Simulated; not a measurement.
GeSiH₃Cl₃O: molecular dynamics (part 1 of 2)

- system: GeSiH₃Cl₃O, SMILES [SiH3][O][Ge]([Cl])([Cl])[Cl]
- method: RKS revPBE/6-31G*

The geometry comes from this level: PBE0-D4/def2-TZVP. Figures and captions count atoms from 1; the log counts them from 0 in places.

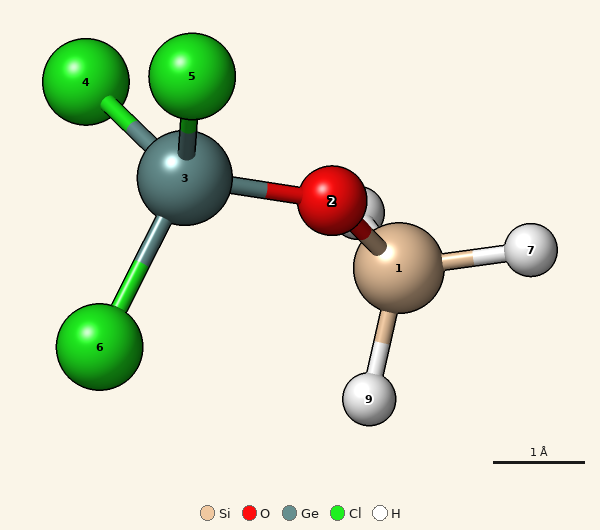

The structure as given in the input (ball-and-stick view, seen at a tilt; atoms are numbered from 1 in the order of the input). Sticks mark near contacts. Bond lengths as drawn: Cl–Ge 2.11 to 2.12 Å, Ge–O 1.73 Å, H–Si 1.48 Å and O–Si 1.65 Å.

**Summary**

| quantity | value |
| --- | --- |
| outcome | finished |
| mean temperature over the second half | 1018 K |
| trajectory | 50 steps, 25 fs |
| ensemble | nvt_nose_hoover |
| temperature in the input | 1500 K |
| time step | 0.5 fs |
| potential energy (last step) | −104040.6385 eV |
| SCF solution under orbital rotations (last step) | stable |
| largest force (length of the vector) (last step) | 2.398 eV/Å |
| dipole moment (last step) | 2.21 D |
| hardware | 4 threads of Intel Xeon @ 2.50GHz, 15 GiB of memory available, shared host |
| wall time | 97 s (CPU time 6 min) |
| peak memory | 0.58 GiB |

**Remarks**

So short a trajectory is not equilibrated. The temperature stays far from the 1500 K of the thermostat over the second half: the run isn't equilibrated.

**The input**
```yaml
crystal:
  periodic: [false, false, false]
  atoms:
    - {symbol: Si, position_ang: [0.190068, -1.458611, 0.726846]}
    - {symbol: O, position_ang: [0.626528, -0.215542, -0.272764]}
    - {symbol: Ge, position_ang: [-0.040865, 1.314657, -0.735497]}
    - {symbol: Cl, position_ang: [-1.946255, 1.033154, -1.622769]}
    - {symbol: Cl, position_ang: [1.282708, 2.196649, -2.122850]}
    - {symbol: Cl, position_ang: [-0.245358, 2.558920, 0.969392]}
    - {symbol: H, position_ang: [1.254145, -2.482067, 0.615923]}
    - {symbol: H, position_ang: [-1.115516, -2.020711, 0.299159]}
    - {symbol: H, position_ang: [0.083043, -0.972749, 2.125359]}
basis:
  gaussian: {orbitals: "6-31G*"}
hamiltonian: {xc: {name: revPBE}}
md: {timestep: 0.5 fs, n_steps: 50, ensemble: nvt_nose_hoover, temperature: 1500, initial_velocities: maxwell_boltzmann, seed: 972}
```

Launch command:
```bash
dft run in.yaml --threads 4 --pin off --events-out ev --progress --plain --max-ram 11315MiB
```

**The program's output**
```
Functional definition: revPBE
  name "revPBE"
  cite "Zhang & Yang, Phys. Rev. Lett. 80, 890 (1998) doi:10.1103/PhysRevLett.80.890"
  cite "Perdew, Burke & Ernzerhof, Phys. Rev. Lett. 77, 3865 (1996) doi:10.1103/PhysRevLett.77.3865"
  parameter kappa = 1.245
  parameter beta = 0.06672455060314922
  exchange = pbe_x(kappa = kappa, mu = beta*pi^2/3)
  correlation = pbe_c(beta = beta)
1513 factors; their error is unknown
mean field evaluation 1: about -104034.9074 eV, gradient 6.1e1 eV
mean field evaluation 2: about -103985.8800 eV, gradient 1.6e2 eV
mean field evaluation 4: about -104040.8834 eV, gradient 1.4e1 eV
mean field evaluation 8: about -104041.2511 eV, gradient 2.1e-1 eV
mean field evaluation 16: about -104041.1837 eV, gradient 9.5e-5 eV
mean field -104041.18371499 eV, -3823.4429798788 hartree, gradient 2.5e-5 eV, S^2 0.000000; 0 other end points of the search recorded, 0 dependent functions left out
the calculation of the forces begins
reference -104041.18376768 eV, -3823.4429818150 hartree; 54, 54 occupied and 78, 78 virtual orbitals, 1513 factors
md step     0: t =     0.00 fs  T =  1500.0 K  F+E_penalty+E_count = -104041.18371499 eV  E_kin = 1.357230 eV  conserved = -104039.82648500 eV  (28 SCF iters)
these checks for a lower state are left out or cut short: starts, cluster_reference, orbital_swaps, neighbouring_geometries, increment
1513 factors; their error is unknown
mean field -104041.16572405 eV, -3823.4423187240 hartree, gradient 1.8e-5 eV, S^2 0.000000; 0 other end points of the search recorded, 0 dependent functions left out
the calculation of the forces begins
reference -104041.16577673 eV, -3823.4423206596 hartree; 54, 54 occupied and 78, 78 virtual orbitals, 1513 factors
md step     1: t =     0.50 fs  T =  1480.3 K  F+E_penalty+E_count = -104041.16572405 eV  E_kin = 1.339378 eV  conserved = -104039.82634636 eV  (30 SCF iters)
[... from here on the SCF iterations and repeated set-up lines of each step are left out, up to the last step ...]
md step     2: t =     1.00 fs  T =  1449.6 K  F+E_penalty+E_count = -104041.13773043 eV  E_kin = 1.311629 eV  conserved = -104039.82610265 eV  (30 SCF iters)
md step     3: t =     1.50 fs  T =  1412.2 K  F+E_penalty+E_count = -104041.10361085 eV  E_kin = 1.277820 eV  conserved = -104039.82579497 eV  (29 SCF iters)
md step     4: t =     2.00 fs  T =  1373.4 K  F+E_penalty+E_count = -104041.06816603 eV  E_kin = 1.242678 eV  conserved = -104039.82549889 eV  (29 SCF iters)
md step     5: t =     2.50 fs  T =  1338.1 K  F+E_penalty+E_count = -104041.03599536 eV  E_kin = 1.210724 eV  conserved = -104039.82529418 eV  (29 SCF iters)
md step     6: t =     3.00 fs  T =  1309.7 K  F+E_penalty+E_count = -104041.01027446 eV  E_kin = 1.185074 eV  conserved = -104039.82524091 eV  (29 SCF iters)
md step     7: t =     3.50 fs  T =  1289.3 K  F+E_penalty+E_count = -104040.99186752 eV  E_kin = 1.166586 eV  conserved = -104039.82534737 eV  (29 SCF iters)
md step     8: t =     4.00 fs  T =  1275.1 K  F+E_penalty+E_count = -104040.97918295 eV  E_kin = 1.153712 eV  conserved = -104039.82556944 eV  (29 SCF iters)
md step     9: t =     4.50 fs  T =  1263.4 K  F+E_penalty+E_count = -104040.96883013 eV  E_kin = 1.143142 eV  conserved = -104039.82582841 eV  (29 SCF iters)
md step    10: t =     5.00 fs  T =  1249.9 K  F+E_penalty+E_count = -104040.95679539 eV  E_kin = 1.130940 eV  conserved = -104039.82604486 eV  (29 SCF iters)
md step    11: t =     5.50 fs  T =  1230.9 K  F+E_penalty+E_count = -104040.93965090 eV  E_kin = 1.113734 eV  conserved = -104039.82616466 eV  (29 SCF iters)
md step    12: t =     6.00 fs  T =  1204.2 K  F+E_penalty+E_count = -104040.91539695 eV  E_kin = 1.089540 eV  conserved = -104039.82617179 eV  (29 SCF iters)
md step    13: t =     6.50 fs  T =  1169.4 K  F+E_penalty+E_count = -104040.88376121 eV  E_kin = 1.058075 eV  conserved = -104039.82607808 eV  (29 SCF iters)
md step    14: t =     7.00 fs  T =  1128.0 K  F+E_penalty+E_count = -104040.84603785 eV  E_kin = 1.020600 eV  conserved = -104039.82591508 eV  (29 SCF iters)
md step    15: t =     7.50 fs  T =  1082.5 K  F+E_penalty+E_count = -104040.80463523 eV  E_kin = 0.979488 eV  conserved = -104039.82571872 eV  (29 SCF iters)
md step    16: t =     8.00 fs  T =  1036.3 K  F+E_penalty+E_count = -104040.76253439 eV  E_kin = 0.937691 eV  conserved = -104039.82551894 eV  (29 SCF iters)
md step    17: t =     8.50 fs  T =   992.7 K  F+E_penalty+E_count = -104040.72280095 eV  E_kin = 0.898248 eV  conserved = -104039.82534188 eV  (29 SCF iters)
md step    18: t =     9.00 fs  T =   954.8 K  F+E_penalty+E_count = -104040.68819577 eV  E_kin = 0.863906 eV  conserved = -104039.82520262 eV  (29 SCF iters)
md step    19: t =     9.50 fs  T =   924.9 K  F+E_penalty+E_count = -104040.66091910 eV  E_kin = 0.836859 eV  conserved = -104039.82510868 eV  (28 SCF iters)
md step    20: t =    10.00 fs  T =   904.7 K  F+E_penalty+E_count = -104040.64246117 eV  E_kin = 0.818594 eV  conserved = -104039.82506332 eV  (29 SCF iters)
md step    21: t =    10.50 fs  T =   895.0 K  F+E_penalty+E_count = -104040.63353452 eV  E_kin = 0.809823 eV  conserved = -104039.82506870 eV  (29 SCF iters)
md step    22: t =    11.00 fs  T =   895.7 K  F+E_penalty+E_count = -104040.63405616 eV  E_kin = 0.810469 eV  conserved = -104039.82512147 eV  (29 SCF iters)
md step    23: t =    11.50 fs  T =   905.9 K  F+E_penalty+E_count = -104040.64318085 eV  E_kin = 0.819691 eV  conserved = -104039.82521881 eV  (29 SCF iters)
md step    24: t =    12.00 fs  T =   923.9 K  F+E_penalty+E_count = -104040.65935802 eV  E_kin = 0.835946 eV  conserved = -104039.82535480 eV  (29 SCF iters)
md step    25: t =    12.50 fs  T =   947.2 K  F+E_penalty+E_count = -104040.68042959 eV  E_kin = 0.857085 eV  conserved = -104039.82552300 eV  (29 SCF iters)
md step    26: t =    13.00 fs  T =   973.1 K  F+E_penalty+E_count = -104040.70376338 eV  E_kin = 0.880490 eV  conserved = -104039.82570945 eV  (29 SCF iters)
md step    27: t =    13.50 fs  T =   998.3 K  F+E_penalty+E_count = -104040.72646044 eV  E_kin = 0.903278 eV  conserved = -104039.82589854 eV  (29 SCF iters)
md step    28: t =    14.00 fs  T =  1019.6 K  F+E_penalty+E_count = -104040.74562978 eV  E_kin = 0.922582 eV  conserved = -104039.82606714 eV  (29 SCF iters)
md step    29: t =    14.50 fs  T =  1034.4 K  F+E_penalty+E_count = -104040.75875916 eV  E_kin = 0.935914 eV  conserved = -104039.82618707 eV  (29 SCF iters)
md step    30: t =    15.00 fs  T =  1040.7 K  F+E_penalty+E_count = -104040.76415836 eV  E_kin = 0.941614 eV  conserved = -104039.82622777 eV  (29 SCF iters)
md step    31: t =    15.50 fs  T =  1038.1 K  F+E_penalty+E_count = -104040.76141667 eV  E_kin = 0.939292 eV  conserved = -104039.82616450 eV  (29 SCF iters)
md step    32: t =    16.00 fs  T =  1028.0 K  F+E_penalty+E_count = -104040.75175024 eV  E_kin = 0.930167 eV  conserved = -104039.82599186 eV  (29 SCF iters)
md step    33: t =    16.50 fs  T =  1013.6 K  F+E_penalty+E_count = -104040.73805473 eV  E_kin = 0.917110 eV  conserved = -104039.82573281 eV  (29 SCF iters)
md step    34: t =    17.00 fs  T =   999.3 K  F+E_penalty+E_count = -104040.72449988 eV  E_kin = 0.904231 eV  conserved = -104039.82544541 eV  (29 SCF iters)
md step    35: t =    17.50 fs  T =   990.2 K  F+E_penalty+E_count = -104040.71560307 eV  E_kin = 0.895965 eV  conserved = -104039.82521452 eV  (29 SCF iters)
md step    36: t =    18.00 fs  T =   990.1 K  F+E_penalty+E_count = -104040.71495028 eV  E_kin = 0.895821 eV  conserved = -104039.82511945 eV  (29 SCF iters)
md step    37: t =    18.50 fs  T =  1000.4 K  F+E_penalty+E_count = -104040.72400341 eV  E_kin = 0.905226 eV  conserved = -104039.82519997 eV  (29 SCF iters)
md step    38: t =    19.00 fs  T =  1020.0 K  F+E_penalty+E_count = -104040.74150055 eV  E_kin = 0.922939 eV  conserved = -104039.82543695 eV  (29 SCF iters)
md step    39: t =    19.50 fs  T =  1044.8 K  F+E_penalty+E_count = -104040.76375035 eV  E_kin = 0.945346 eV  conserved = -104039.82575905 eV  (29 SCF iters)
md step    40: t =    20.00 fs  T =  1069.3 K  F+E_penalty+E_count = -104040.78571464 eV  E_kin = 0.967502 eV  conserved = -104039.82607232 eV  (29 SCF iters)
md step    41: t =    20.50 fs  T =  1088.1 K  F+E_penalty+E_count = -104040.80242500 eV  E_kin = 0.984516 eV  conserved = -104039.82629900 eV  (30 SCF iters)
md step    42: t =    21.00 fs  T =  1097.2 K  F+E_penalty+E_count = -104040.81018729 eV  E_kin = 0.992730 eV  conserved = -104039.82639829 eV  (29 SCF iters)
md step    43: t =    21.50 fs  T =  1094.6 K  F+E_penalty+E_count = -104040.80724127 eV  E_kin = 0.990380 eV  conserved = -104039.82636987 eV  (29 SCF iters)
md step    44: t =    22.00 fs  T =  1080.5 K  F+E_penalty+E_count = -104040.79381930 eV  E_kin = 0.977664 eV  conserved = -104039.82624033 eV  (29 SCF iters)
md step    45: t =    22.50 fs  T =  1057.0 K  F+E_penalty+E_count = -104040.77176937 eV  E_kin = 0.956387 eV  conserved = -104039.82604806 eV  (29 SCF iters)
md step    46: t =    23.00 fs  T =  1027.1 K  F+E_penalty+E_count = -104040.74397058 eV  E_kin = 0.929385 eV  conserved = -104039.82583149 eV  (29 SCF iters)
md step    47: t =    23.50 fs  T =   994.6 K  F+E_penalty+E_count = -104040.71373631 eV  E_kin = 0.899936 eV  conserved = -104039.82562497 eV  (30 SCF iters)
md step    48: t =    24.00 fs  T =   962.9 K  F+E_penalty+E_count = -104040.68430466 eV  E_kin = 0.871258 eV  conserved = -104039.82544693 eV  (29 SCF iters)
md step    49: t =    24.50 fs  T =   935.2 K  F+E_penalty+E_count = -104040.65848797 eV  E_kin = 0.846151 eV  conserved = -104039.82531124 eV  (29 SCF iters)
these checks for a lower state are left out or cut short: starts, cluster_reference, orbital_swaps, neighbouring_geometries, increment
1513 factors; their error is unknown
mean field -104040.63844166 eV, -3823.4229414532 hartree, gradient 2.2e-5 eV, S^2 0.000000; 0 other end points of the search recorded, 0 dependent functions left out
the calculation of the forces begins
reference -104040.63849613 eV, -3823.4229434553 hartree; 54, 54 occupied and 78, 78 virtual orbitals, 1513 factors
1513 factors; their error is unknown
mean field evaluation 416: about -104040.7005 eV, gradient 1.0e0 eV
mean field -104040.63844166 eV, -3823.4229414532 hartree, gradient 2.1e-5 eV, S^2 0.000000; 1 other end points of the search recorded, 0 dependent functions left out
the calculation of the forces begins
reference -104040.63849613 eV, -3823.4229434553 hartree; 54, 54 occupied and 78, 78 virtual orbitals, 1513 factors
md step    50: t =    25.00 fs  T =   913.7 K  F+E_penalty+E_count = -104040.63844166 eV  E_kin = 0.826765 eV  conserved = -104039.82522652 eV  (29 SCF iters)
```

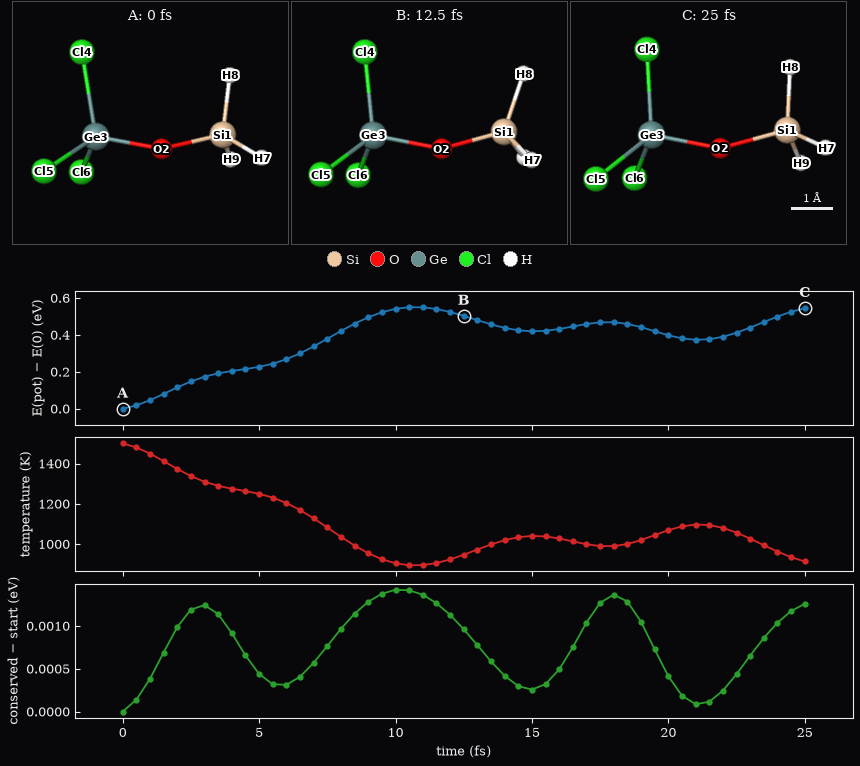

Frames of the molecular dynamics (ball-and-stick, seen at an oblique angle) above the curves, on which the letters mark them. The trajectory kept here has 51 frames over 25 fs. The temperature starts at 1500 K, ranges from 895 to 1500 K and averages 1018 K over the second half. The potential energy ends 0.545 eV above its first value. The conserved quantity stays within 0.0014 eV. After an unweighted best fit of the last frame on the first, the root-mean-square displacement is 0.21 Å.

```
Total energy: -104040.63849613 eV, -3823.4229434553 hartree
Atom 0 at     0.083485    -1.634362     0.783306 Å, force     0.847662     0.195597    -1.790367 eV/Å
Atom 1 at     0.535316    -0.200598    -0.159629 Å, force     0.270588    -1.476412     0.490887 eV/Å
Atom 2 at    -0.052286     1.304370    -0.849598 Å, force    -0.017507     0.116603     2.394656 eV/Å
Atom 3 at    -2.002884     0.851463    -1.561420 Å, force    -0.593466     0.190180    -0.570280 eV/Å
Atom 4 at     1.331584     2.419678    -1.979879 Å, force     0.511765    -0.010262    -1.095388 eV/Å
Atom 5 at    -0.084906     2.691016     0.907812 Å, force    -0.432750    -0.314003    -0.266242 eV/Å
Atom 6 at     1.144241    -2.787491     0.411081 Å, force    -0.922971     1.176170     0.437866 eV/Å
Atom 7 at    -1.276142    -2.151613     0.221922 Å, force     0.656553     0.376039     0.719165 eV/Å
Atom 8 at     0.223578    -1.235060     2.240065 Å, force    -0.319873    -0.253912    -0.320299 eV/Å
Dipole moment:    -0.084021    -0.451631    -0.014174 e Å
```

**Trajectory as extended XYZ (Å, eV, eV/Å), 22 of the 51 frames kept, from step=0 to step=50**
```
9
Properties=species:S:1:pos:R:3:forces:R:3 step=0 time_fs=0.0 energy=-104041.18372 temperature=1500.0
Si    0.1901   -1.4586    0.7268   -0.2969  -0.6085   0.5431
O     0.6265   -0.2155   -0.2728    0.8388  -0.0398  -0.5130
Ge   -0.0409    1.3147   -0.7355   -0.1504   0.1933  -0.0167
Cl   -1.9463    1.0332   -1.6228   -0.7621  -0.0770  -0.3776
Cl    1.2827    2.1966   -2.1229    0.5219   0.3405  -0.5425
Cl   -0.2454    2.5589    0.9694   -0.0801   0.5333   0.6622
H     1.2541   -2.4821    0.6159    0.2009  -0.2075  -0.0123
H    -1.1155   -2.0207    0.2992   -0.2487  -0.1663  -0.0434
H     0.0830   -0.9727    2.1254   -0.0233   0.0319   0.3001
9
Properties=species:S:1:pos:R:3:forces:R:3 step=2 time_fs=1.0 energy=-104041.13773 temperature=1449.6
Si    0.1849   -1.4621    0.7255   -0.5176  -0.2355   0.8500
O     0.6215   -0.2190   -0.2634    0.7400   0.2808  -0.6799
Ge   -0.0410    1.3146   -0.7430   -0.1377   0.0776   0.2954
Cl   -1.9448    1.0262   -1.6182   -0.8406  -0.0848  -0.4281
Cl    1.2811    2.2036   -2.1130    0.6245   0.3832  -0.6671
Cl   -0.2384    2.5637    0.9663   -0.0852   0.4818   0.5934
H     1.2460   -2.4320    0.5895    0.7182  -0.7649  -0.0597
H    -1.1093   -2.0435    0.3458   -0.5122  -0.2470  -0.2255
H     0.0769   -1.0140    2.1353    0.0107   0.1087   0.3214
```
